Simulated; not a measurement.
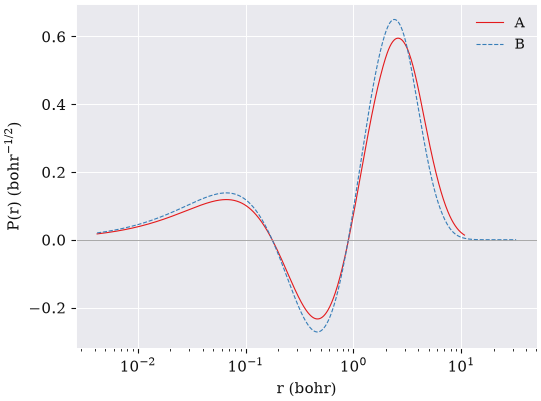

The neutral magnesium atom was computed in two configurations: [Ne] 3s1 4p1 (high spin); [Ne] 3s2. Computed with the in-house radial solver: non-relativistic Kohn-Sham, TPSS, spin-polarised, spherical densities, point nucleus.

The plot shows P(r) = r R(r) of the 3s up orbital in both runs.

> Assign A and B.

A is [Ne] 3s2 (⟨r⟩ = 3.18 bohr, eigenvalue −4.76 eV); B is [Ne] 3s1 4p1 (high spin) (⟨r⟩ = 2.81 bohr, eigenvalue −8.95 eV). The orbital is smaller where the other electrons screen the nucleus less.

Cost: of two timed runs behind this, the shorter took 0.13 s of wall time and the longer 0.45 s, on one thread (processor not recorded).
